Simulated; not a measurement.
# Angle-resolved view of monolayer ZrBr, part 2 of 3

Aim: the bands that angle-resolved photoemission would see on monolayer ZrBr, and the vacuum level.

DFT, r2SCAN, plane-wave PAW, default files, scalar-relativistic (the session's first sound run).

So far. Step 2 (The crystal that the slab is cut from): At the Fermi level the DOS is 3.39 states/eV a cell, and on the broadened curves Zr 4d holds 90 % of the total there.

**4. Layer-resolved bands, DOS and potential**

The main run: bands along the zone's path, the projected DOS and the planar potential.

input.yaml

```yaml
crystal:
  lattice:
    - [3.4543871541, 0.0, 0.0]
    - [-1.727193577, 2.9915870299, 0.0]
    - [0.0, 0.0, 21.341300547]
  atoms:
    - { symbol: Br, position: [0.3333333333, 0.6666666667, 0.6482356806] }
    - { symbol: Zr, position: [0.6666666667, 0.3333333333, 0.5576611219] }
    - { symbol: Zr, position: [0.3333333333, 0.6666666667, 0.4423388781] }
    - { symbol: Br, position: [0.6666666667, 0.3333333333, 0.3517643194] }
kpoints:
  mp_grid: { grid: [12, 12, 1] }
scf:
  occupations: { method: fermi_dirac, width: 0.05 }
  n_extra_bands: 8
hamiltonian:
  xc: r2scan
  pseudopotentials: { kind: paw }
output:
  forces: true
  write_potential: true
  volumetric_format: []
  efg: { contact_densities: true }
  dos:
    projected: true
    de: 0.05
    e_range: [-30, 12]
    method: { smearing: { sigma: 0.15, scheme: gaussian } }
  eigenstates:
    kpoints:
      - [0.33333333, 0.33333333, 0.0]
      - [0.31666667, 0.31666667, 0.0]
      - [0.3, 0.3, 0.0]
      - [0.28333333, 0.28333333, 0.0]
      - [0.26666667, 0.26666667, 0.0]
      - [0.25, 0.25, 0.0]
      # [... 40 more points ...]
      - [0.36666667, 0.26666667, 0.0]
      - [0.35, 0.3, 0.0]
    e_range: [-8.0, 4.0]
    unfold:
      supercell_matrix: [[1, 0, 0], [0, 1, 0], [0, 0, 1]]
      layers:
        axis: 3
        edges: [0.164001, 0.425716, 0.574284, 0.574753, 0.835999]
```

The run is started by

```console
> dft run input.yaml --threads 2 --pin off --max-ram 4096MiB --backend cpu --events-out ev --progress --plain --runs-dir out
```

Numbers of over 12 decimals in the logs are rounded to 6 here.

Log:

```text
[...]
Crystal: 4 atoms, lattice volume = 220.543 Å³
Basis set: ecut = 500 eV, 5657 PW (Γ), exchange–correlation on 108×108×640 points (64 copies of the dense FFT grid, shifted against one another)
Bands: 27, of which v1, the nominal top of the filled ones, is band 19 counted from 1 (18 counted from 0)
Symmetry: 12 space group operations
[...]
k-points: 19 of 144
[...]
SCF iter   1: F=—  HF=-13980.067248 eV  |F-HF|=—  |Δ(HF+E_count)|=         —  Δρ=5.56e-3  dr2=3.07e-1  dr2_τ=2.44e-2  ethr=1.77e-3  ⟨swp⟩=7.7  Hψ=2893  notcnv=0  defer=7
[...]
SCF iter   8: F=-13980.104051 eV  HF=-13980.104051 eV  |F-HF|=3.00e-8  |Δ(HF+E_count)|=   4.81e-7  Δρ=3.47e-6  dr2=2.62e-8  dr2_τ=1.39e-9  ethr=2.63e-10  ⟨swp⟩=18.3  Hψ=4482  notcnv=0
SCF 1 converged in 8 iterations: F = -13980.104051 eV  dr2 = 2.62e-8
[...]
SCF converged after 8 iterations
Free energy (F): -13980.104051 eV
[...]
Internal energy: -13980.083051 eV  (E = F + TS)
E sigma→0 (E₀):  -13980.093551 eV
Entropy (-TS):   -0.021000 eV (-5.250 meV/atom)
Fermi energy:    2.253338 eV
[...]
--- Forces (eV/Å), atoms counted from 1 ---
  atom   1  Br    -0.00000000     0.00000000     0.02956537
  atom   2  Zr    -0.00000000     0.00000000     0.02853455
  atom   3  Zr    -0.00000000    -0.00000000    -0.02853455
  atom   4  Br     0.00000000    -0.00000000    -0.02956537
  max |Σ_I F_I| component: 1.39e-17 eV/Å
[...]
atom   1  Br V_zz =    +6.018270   η = 0.0000   by run symmetry: allowed
            electrostatic potential = -4901.835718 V   contact ρ = 293000.569991 e/Å³
  atom   2  Zr V_zz =    -4.762885   η = 0.0000   by run symmetry: allowed
            electrostatic potential = -5914.255014 V   contact ρ = 490161.935827 e/Å³
  atom   3  Zr V_zz =    -4.762885   η = 0.0000   by run symmetry: allowed
            electrostatic potential = -5914.255014 V   contact ρ = 490161.935827 e/Å³
  atom   4  Br V_zz =    +6.018270   η = 0.0000   by run symmetry: allowed
            electrostatic potential = -4901.835718 V   contact ρ = 293000.569991 e/Å³
--- Band table (eV; the first three rows and the last of 19) ---
  k-point 0: bands = [... 15 lower, -0.8852, -0.3256, 0.5466, 2.8432, 2.8432, 3.1121, 3.2593, 3.2593, ... 4 higher]
  k-point 1: bands = [... 15 lower, -0.9503, -0.1860, 0.6312, 2.6713, 2.8318, 2.8795, 3.3915, 3.4417, ... 4 higher]
  k-point 2: bands = [... 15 lower, -1.1272, -0.0753, 0.8473, 2.2751, 2.4318, 3.0348, 3.6717, 3.7547, ... 4 higher]
  k-point 18: bands = [... 15 lower, -2.8056, 0.6777, 1.3649, 1.3649, 3.1464, 3.1989, 5.5008, 5.5135, ... 4 higher]
```

It took 24 s on 2 threads of Arm Neoverse V1, shared host; peak memory 1 GiB; 47 s of CPU time.

Numbers from this step:

```
free energy             : -13980.1041 eV
energy at zero smearing : -13980.0936 eV
DOS at the Fermi level  : 2.330 states/eV/cell
```

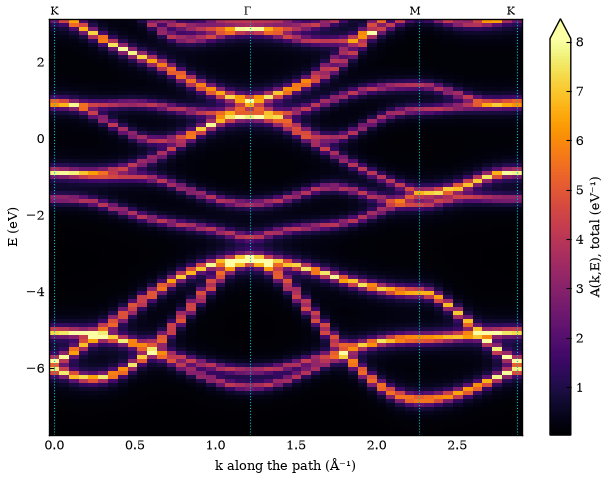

A(k,E), total over k along the path and E. Zero: Fermi level.

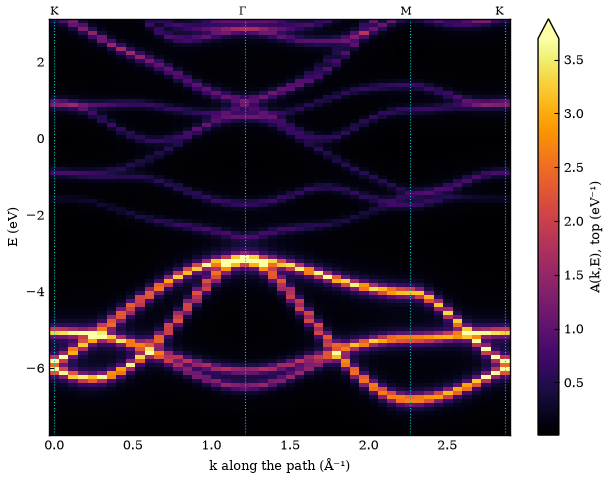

A(k,E), top over k along the path and E. Zero: Fermi level.

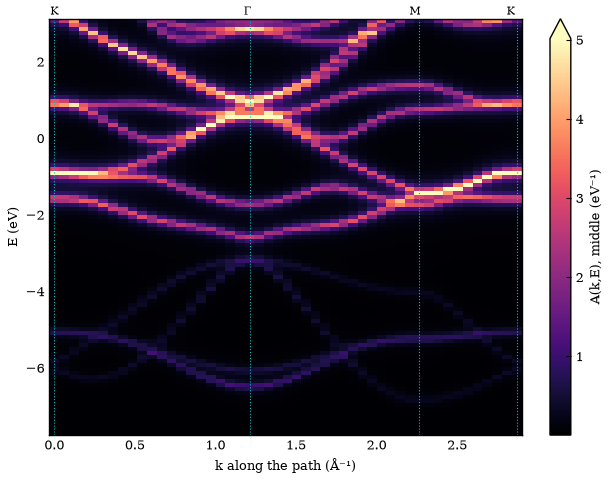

A(k,E), middle over k along the path and E. Zero: Fermi level.

Peaks of A(k,E) at the labelled points: for each region the eleven nearest the zero at most, each over 6 % of that point's highest, and the highest may be left out; weight and spread sum the levels within three half widths or 0.3 eV, so near peaks share levels. Peaks of the spectral function, the first 40 of 62 rows:

| point | weight on | E (eV) | A (1/eV) | weight near the peak | rms spread of levels (eV) |
| --- | --- | --- | --- | --- | --- |
| K | total | -6.04 | 7.882 | 4 | 0.121 |
| K | total | -5.82 | 8.831 | 4 | 0.121 |
| K | total | -5.06 | 8.106 | 2 | 0 |
| K | total | -1.58 | 4.095 | 1 | 0 |
| K | total | -0.88 | 7.951 | 2 | 0 |
| K | total | 0.92 | 7.229 | 2 | 0.026 |
| K | top | -6.04 | 3.767 | 1.918 | 0.121 |
| K | top | -5.82 | 4.243 | 1.918 | 0.121 |
| K | top | -5.06 | 3.646 | 0.899 | 0 |
| K | top | -1.58 | 0.289 | 0.068 | 0 |
| K | top | -0.88 | 0.799 | 0.2 | 0 |
| K | top | 0.92 | 1.431 | 0.396 | 0.026 |
| K | middle | -5.06 | 0.8 | 0.198 | 0 |
| K | middle | -1.58 | 3.501 | 0.859 | 0 |
| K | middle | -0.88 | 6.327 | 1.593 | 0 |
| K | middle | 0.92 | 4.327 | 1.196 | 0.026 |
| Γ | total | -6.48 | 4.119 | 1 | 0 |
| Γ | total | -6.06 | 4.095 | 1 | 0 |
| Γ | total | -3.18 | 13.65 | 4 | 0.033 |
| Γ | total | -2.58 | 4.318 | 1 | 0 |
| Γ | total | -1.7 | 4.058 | 1 | 0 |
| Γ | total | 0.6 | 8.509 | 3 | 0.127 |
| Γ | total | 1 | 9.21 | 3 | 0.069 |
| Γ | total | 2.86 | 8.391 | 2 | 0 |
| Γ | top | -6.48 | 1.485 | 0.358 | 0 |
| Γ | top | -6.06 | 1.726 | 0.424 | 0 |
| Γ | top | -3.18 | 6.324 | 1.863 | 0.033 |
| Γ | top | -2.58 | 0.837 | 0.174 | 0 |
| Γ | top | -1.7 | 0.746 | 0.181 | 0 |
| Γ | top | 0.6 | 1.182 | 0.466 | 0.133 |
| Γ | top | 0.86 | 1.107 | 0.727 | 0.18 |
| Γ | top | 1 | 1.267 | 0.454 | 0.073 |
| Γ | top | 2.86 | 1.74 | 0.409 | 0 |
| Γ | middle | -6.48 | 1.138 | 0.281 | 0 |
| Γ | middle | -6.06 | 0.632 | 0.149 | 0 |
| Γ | middle | -3.18 | 0.994 | 0.271 | 0.032 |
| Γ | middle | -2.58 | 2.641 | 0.651 | 0 |
| Γ | middle | -1.7 | 2.555 | 0.636 | 0 |
| Γ | middle | 0.6 | 6.1 | 2.054 | 0.123 |
| Γ | middle | 1 | 6.634 | 2.079 | 0.067 |

The DOS has structure finer than the step of the table below, so its rows give means over 2 eV, whole bins alone (the curve runs from -30.0 to 2.83 eV). Peaks (eV: height): total -28.3: 23.5, -17.0: 6.94, -5.3: 8.27, 0.9: 4.55; Br 4p -6.4: 3.31, -5.3: 6.71, -4.1: 3.03; Zr 4d -5.3: 1.02, -1.2: 3.75, 0.1: 2.26, 0.8: 3.94; Zr 5s -17.5: 0.295, -5.9: 0.301, -2.2: 0.822, 0.1: 0.116; Zr 5p* -1.6: 0.169, -1.0: 0.162, 0.7: 0.233, 2.6: 0.306.

* holds the states left over by the projection beside any projected weight of its own. The DOS by E, zero at the Fermi level; means over each step; values in states/eV/cell:

| E (eV) | total | Br 4p | Zr 4d | Zr 5s | Zr 5p* | Br 4s | Zr 4p |
| --- | --- | --- | --- | --- | --- | --- | --- |
| -28 | 6.00 | 0.0237 | 0.0290 | 0.0223 | 0 | 0.00826 | 5.91 |
| -26 | 0 | 0 | 0 | 0 | 0 | 0 | 0 |
| -24 | 0 | 0 | 0 | 0 | 0 | 0 | 0 |
| -22 | 0 | 0 | 0 | 0 | 0 | 0 | 0 |
| -20 | 0 | 0 | 0 | 0 | 0 | 0 | 0 |
| -18 | 1.16 | 0.00897 | 0.0524 | 0.0893 | 0.00977 | 1.00 | 0 |
| -16 | 0.837 | 0.00332 | 0.0553 | 0.0141 | 0.00517 | 0.759 | 0 |
| -14 | 0 | 0 | 0 | 0 | 0 | 0 | 0 |
| -12 | 0 | 0 | 0 | 0 | 0 | 0 | 0 |
| -10 | 0 | 0 | 0 | 0 | 0 | 0 | 0 |
| -8 | 0.00697 | 0.00580 | 7.7e-4 | 3.3e-4 | 7.0e-5 | 0 | 0 |
| -6 | 3.75 | 3.04 | 0.406 | 0.208 | 0.0466 | 0.0577 | 0 |
| -4 | 2.23 | 1.89 | 0.280 | 0.0325 | 0.0213 | 0.0105 | 0 |
| -2 | 2.15 | 0.271 | 1.46 | 0.320 | 0.0929 | 0.0104 | 0 |
| 0 | 2.34 | 0.114 | 2.06 | 0.0680 | 0.0960 | 0.00642 | 0 |

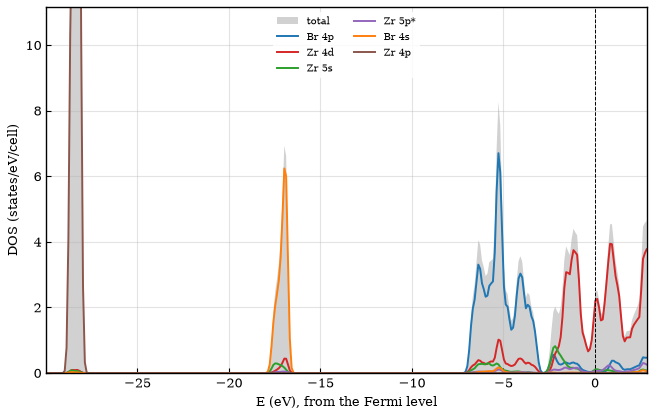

DOS, plotted against E. The peaks of deep states run off the scale.

Sums over each group's atoms; a table of it gives point samples, which can step over narrow peaks. The DOS of the group by E, zero at the Fermi level; 7 of 10 lines; values in states/eV:

| E (eV) | layer 1: Br 4p | other layers: Br 4p | layer 2: Zr 4d | layer 3: Zr 4d | layer 2: Zr 5s | layer 3: Zr 5s | layer 1: Br 4s |
| --- | --- | --- | --- | --- | --- | --- | --- |
| -20.0 | 0 | 0 | 0 | 0 | 0 | 0 | 0 |
| -17.5 | 0.00835 | 0.00835 | 0.0326 | 0.0326 | 0.136 | 0.136 | 0.949 |
| -15.0 | 0 | 0 | 0 | 0 | 0 | 0 | 0 |
| -12.5 | 0 | 0 | 0 | 0 | 0 | 0 | 0 |
| -10.0 | 0 | 0 | 0 | 0 | 0 | 0 | 0 |
| -7.5 | 5.9e-6 | 5.9e-6 | 0 | 0 | 0 | 0 | 0 |
| -5.0 | 1.72 | 1.72 | 0.268 | 0.268 | 0.0532 | 0.0532 | 0.0381 |
| -2.5 | 0.111 | 0.111 | 0.0387 | 0.0387 | 0.127 | 0.127 | 0.00641 |
| 0.0 | 0.0306 | 0.0306 | 0.948 | 0.948 | 0.0456 | 0.0456 | 0.00455 |
| 2.5 | 0.160 | 0.160 | 1.15 | 1.15 | 0.0400 | 0.0400 | 0.0298 |

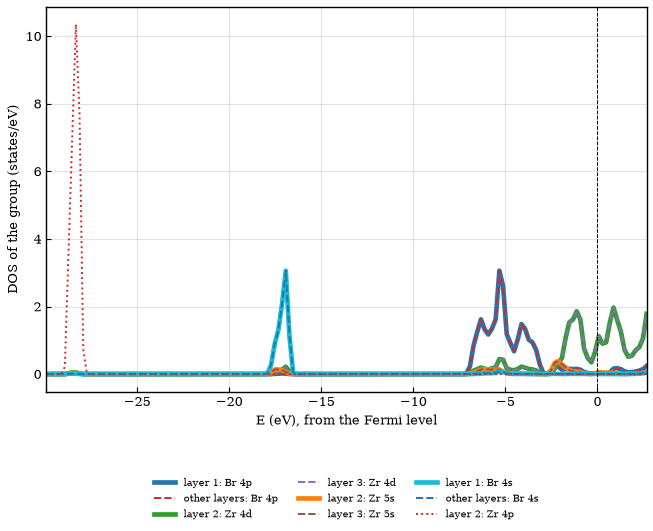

DOS of the group against E.

Simulated valence spectra by photon energy, shown to 13 eV, since a deeper line would dwarf them at some energies; the 100 % can be that line's tail at the edge; this run's widths, added to any smearing of the DOS itself: Gaussian 0.3 eV, Lorentzian 0.2 eV plus 0.05 an eV of depth. The intensity by binding energy, zero at the Fermi level; values in % of the maximum within 13 eV:

| binding energy (eV) | 40.8 eV | 1486.7 eV | 9251.7 eV |
| --- | --- | --- | --- |
| -1 | 1.67 | 1.59 | 1.36 |
| 0 | 15.2 | 11.7 | 5.28 |
| 1 | 59.3 | 45.2 | 19.6 |
| 2 | 30.3 | 27.3 | 24.2 |
| 3 | 18.7 | 18.3 | 17.4 |
| 4 | 61.2 | 59.9 | 56.2 |
| 5 | 84.4 | 84.1 | 83.1 |
| 6 | 66.0 | 66.6 | 67.9 |
| 7 | 21.5 | 21.7 | 21.8 |
| 8 | 4.07 | 4.46 | 5.05 |
| 9 | 2.01 | 2.49 | 3.26 |
| 10 | 1.34 | 1.94 | 2.92 |
| 11 | 1.07 | 1.81 | 3.12 |
| 12 | 0.970 | 1.95 | 3.75 |

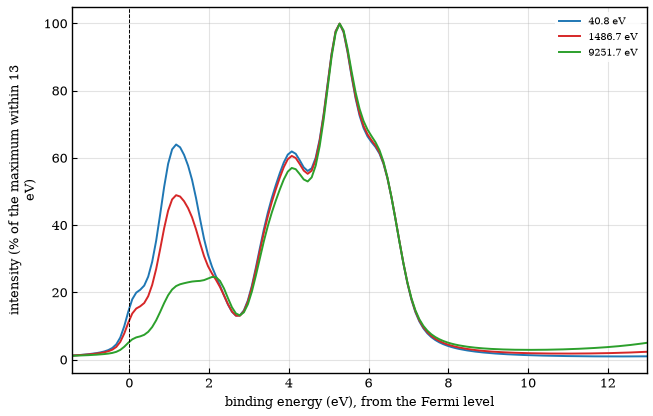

Intensity against binding energy.

Maxima picked by a test of local sharpness, so broad peaks and shoulders can be missing; peaks within 0.45 eV of a curve's cut are left out. Valence peaks, by row:

| photon energy (eV) | binding energy (eV) | height (% of the maximum within 13 eV) | main shell | its share (%) |
| --- | --- | --- | --- | --- |
| 40.8 | 28.35 | 109 | Zr 4p | 99.12 |
| 40.8 | 17.05 | 16.09 | Br 4s | 79.61 |
| 40.8 | 5.25 | 100 | Br 4p | 88.47 |
| 40.8 | 4.1 | 61.97 | Br 4p | 88.38 |
| 40.8 | 1.2 | 64.04 | Zr 4d | 87.15 |
| 1487 | 28.35 | 247.9 | Zr 4p | 99.52 |
| 1487 | 17.05 | 64.71 | Br 4s | 94.07 |
| 1487 | 5.25 | 100 | Br 4p | 88.17 |
| 1487 | 4.1 | 60.65 | Br 4p | 89.98 |
| 1487 | 1.2 | 49 | Zr 4d | 80.06 |
| 9252 | 28.35 | 349.4 | Zr 4p | 99.45 |
| 9252 | 17.05 | 184.8 | Br 4s | 97.55 |
| 9252 | 5.3 | 100 | Br 4p | 85.14 |
| 9252 | 4.1 | 57.11 | Br 4p | 92.33 |
| 9252 | 2.1 | 24.68 | Zr 5s | 41.38 |

The planar mean, electrostatic potential oscillates, so the rows of the table below give means over windows of 2 Å about each position, cut where the curve ends. Its maxima inside the range that stand out by 2 % of the span (Å: eV): 8.4: -3.43, 10.7: -0.0295, 12.9: -3.43. Its minima: 7.5: -12.8, 9.5: -15.9, 11.9: -15.9, 13.9: -12.8.

From the Fermi level. The planar mean, electrostatic potential by z; means over each step:

| z (Å) | planar mean, electrostatic potential (eV) |
| --- | --- |
| 0 | 4.13 |
| 2 | 4.13 |
| 4 | 4.13 |
| 6 | 2.43 |
| 8 | -8.47 |
| 10 | -7.81 |
| 12 | -9.69 |
| 14 | -6.49 |
| 16 | 3.94 |
| 18 | 4.13 |
| 20 | 4.13 |

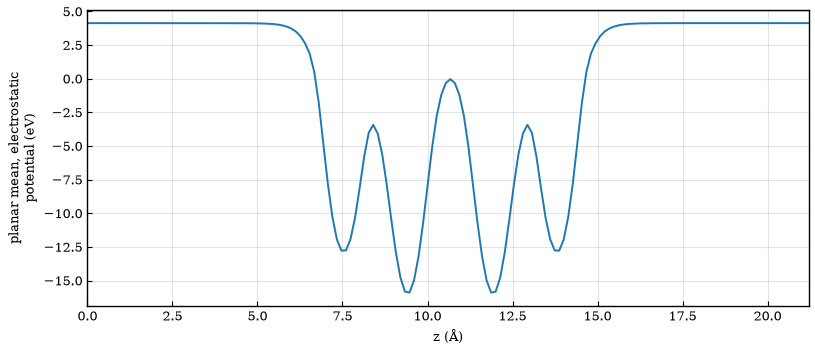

Planar mean, electrostatic potential against z.

The intensity has structure finer than the step of the table below, so its rows give means over 2.5 eV, whole bins alone (the curve runs from -30.0 to 1.43 eV). Peaks (eV: height): Br K-beta valence -5.17: 100.0; Br K-beta valence, E along x -4.58: 93.5; Br K-beta valence, E along y -4.58: 93.5; Br K-beta valence, E along z -5.38: 119; Br L3-N1 -17.07: 100.0.

Shapes are the site's partial DOS without matrix elements, which overweights lines from ligand s bands. The intensity by emission energy less the core level's binding energy, zero at the Fermi level; means over each step; values in % of the unpolarised maximum:

| emission energy less the core level's binding energy (eV) | Br K-beta valence | Br K-beta valence, E along x | Br K-beta valence, E along y | Br K-beta valence, E along z | Br L3-N1 | Zr L-beta2 |
| --- | --- | --- | --- | --- | --- | --- |
| -27.5 | 0.909 | 0.849 | 0.849 | 1.03 | 1.27 | 0.904 |
| -25.0 | 0.831 | 0.812 | 0.812 | 0.870 | 1.82 | 0.505 |
| -22.5 | 0.984 | 0.980 | 0.980 | 0.993 | 3.87 | 0.571 |
| -20.0 | 1.35 | 1.36 | 1.36 | 1.32 | 14.3 | 1.15 |
| -17.5 | 2.04 | 2.10 | 2.10 | 1.93 | 75.0 | 3.65 |
| -15.0 | 2.98 | 2.99 | 2.99 | 2.95 | 27.7 | 2.21 |
| -12.5 | 5.24 | 5.22 | 5.22 | 5.27 | 5.46 | 1.62 |
| -10.0 | 12.5 | 12.5 | 12.5 | 12.4 | 2.36 | 2.79 |
| -7.5 | 47.3 | 46.6 | 46.6 | 48.5 | 2.29 | 10.2 |
| -5.0 | 92.6 | 88.9 | 88.9 | 100 | 4.00 | 27.0 |
| -2.5 | 47.1 | 51.9 | 51.9 | 37.6 | 1.53 | 58.2 |
| 0.0 | 15.2 | 15.3 | 15.3 | 15.0 | 0.874 | 57.3 |

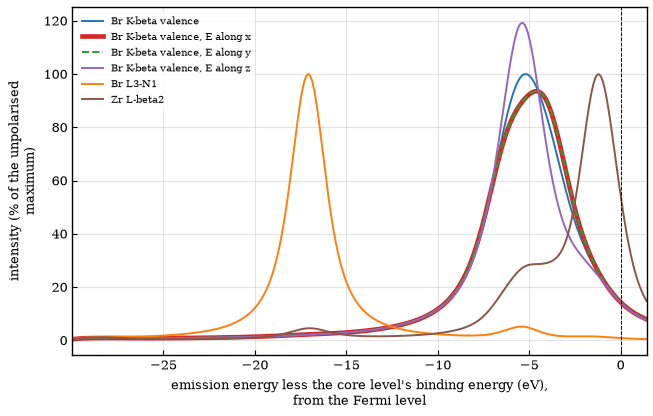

Intensity against emission energy less the core level's binding energy.

Window up to 2.8 eV. Shell moments, by row:

| element | shell | occupied states an atom | centre of occupied part (eV) | rms width of occupied part (eV) | centre up to the window's top (eV) | rms width up to the window's top (eV) |
| --- | --- | --- | --- | --- | --- | --- |
| Br | 4s | 1.85 | -16.59 | 2.695 | -16.33 | 3.488 |
| Br | 4p | 5.288 | -5.053 | 2.092 | -4.688 | 2.555 |
| Zr | 5s | 0.7098 | -6.252 | 6.555 | -5.47 | 6.623 |
| Zr | 4p | 5.916 | -28.36 | 0.2034 | -28.36 | 0.2034 |
| Zr | 5p* | 0.2051 | -3.839 | 4.181 | -1.301 | 4.149 |
| Zr | 4d | 3.034 | -2.873 | 4.117 | -0.6512 | 3.632 |

The spectra weight each projected shell by its atomic cross section (Dirac–Hartree–Slater) and angular factor, for unpolarised light with the analyser at 54.7° from the beam. Broadening, on top of any smearing of the DOS itself: a Gaussian of 0.3 eV and a Lorentzian of 0.2 eV plus 0.05 times the binding energy (full widths), Fermi edge at 20 K. Each atom is damped by exp[−depth/(λ cos θ)], θ = 75° from the normal, λ from the universal curve. Curves are cut 10 eV under the photon energy, above any shell that the free atom's threshold puts out of reach, or at the lower edge of the window: 30 eV at 40.8 eV, 30 eV at 1486.7 eV and 30 eV at 9251.7 eV. A star in tables and legends marks shells that hold the states left over by the projection (0.8 % of the filled ones), a stand-in for orbitals that the files don't project on. Dipole terms alone, which is rough above 3 keV; no background, satellites or final-state effects.

Share of each shell in the spectrum's area (%), by photon energy:

| shell | 40.8 eV | 1486.7 eV | 9251.7 eV |
| --- | --- | --- | --- |
| Br 4s | 4.1 | 12.1 | 25.5 |
| Br 4p | 39.2 | 24.3 | 16.6 |
| Zr 5s | 0.2 | 0.7 | 1.9 |
| Zr 4p | 38.6 | 54.9 | 54.7 |
| Zr 4d | 18.0 | 7.9 | 1.2 |

Regions along c: top from 12.3 to 17.8 Å, middle from 9.1 to 12.3 Å.

States with weight above 0.08 nearest the zero at K of the zone, within the window kept, -6.9 to 3.1 eV (levels that the program groups as degenerate share a row):

| E (eV) | weight, total | weight, top | weight, middle |
| --- | --- | --- | --- |
| -6.08 | 1.00 | 0.47 | 0.05 |
| -6.02 | 1.00 | 0.48 | 0.04 |
| -5.81 | 2.00 | 0.96 | 0.07 |
| -5.06 | 2.00 | 0.90 | 0.20 |
| -1.58 | 1.00 | 0.07 | 0.86 |
| -0.89 | 2.00 | 0.20 | 1.59 |
| 0.89 | 1.00 | 0.23 | 0.54 |
| 0.95 | 1.00 | 0.17 | 0.65 |

States with weight above 0.08 nearest the zero at Γ of the zone, within the window kept, -6.9 to 3.1 eV (levels that the program groups as degenerate share a row):

| E (eV) | weight, total | weight, top | weight, middle |
| --- | --- | --- | --- |
| -6.49 | 1.00 | 0.36 | 0.28 |
| -6.07 | 1.00 | 0.42 | 0.15 |
| -3.20 | 2.00 | 0.92 | 0.16 |
| -3.14 | 2.00 | 0.94 | 0.11 |
| -2.58 | 1.00 | 0.17 | 0.65 |
| -1.71 | 1.00 | 0.18 | 0.64 |
| 0.59 | 2.00 | 0.27 | 1.44 |
| 0.86 | 1.00 | 0.19 | 0.61 |
| 1.01 | 2.00 | 0.26 | 1.47 |
| 2.85 | 2.00 | 0.41 | 1.17 |

States with weight above 0.08 nearest the zero at M of the zone, within the window kept, -6.9 to 3.1 eV (levels that the program groups as degenerate share a row):

| E (eV) | weight, total | weight, top | weight, middle |
| --- | --- | --- | --- |
| -6.77 | 1.00 | 0.48 | 0.03 |
| -5.27 | 1.00 | 0.43 | 0.14 |
| -5.18 | 1.00 | 0.44 | 0.12 |
| -4.05 | 1.00 | 0.47 | 0.05 |
| -3.98 | 1.00 | 0.48 | 0.03 |
| -1.73 | 1.00 | 0.16 | 0.67 |
| -1.47 | 1.00 | 0.15 | 0.70 |
| -1.39 | 1.00 | 0.08 | 0.84 |
| 0.75 | 1.00 | 0.17 | 0.66 |
| 1.39 | 1.00 | 0.17 | 0.65 |

The largest force component on a free atom is 0.030 eV/Å, so the atoms are at rest for these settings too. At the Fermi level the DOS is 2.33 states/eV a cell, and on the broadened curves Zr 4d holds 90 % of the total there.

(Part 2 of 3 ends here.)

[Logs are printed without paths, hosts, clocks, repeated set-up lines and the standing remarks that a program may print on its own settings, such as how far it seeks lower states.]

[Hosts, paths, dates, database ids (printed as entryN), source tags and the programs' standing remarks are cut or masked in the printed files.]

[Maps of the electrostatic potential energy from the program leave out the sawtooth potential of an applied field or a dipole correction, so their vacuum need not be flat; work functions include it.]
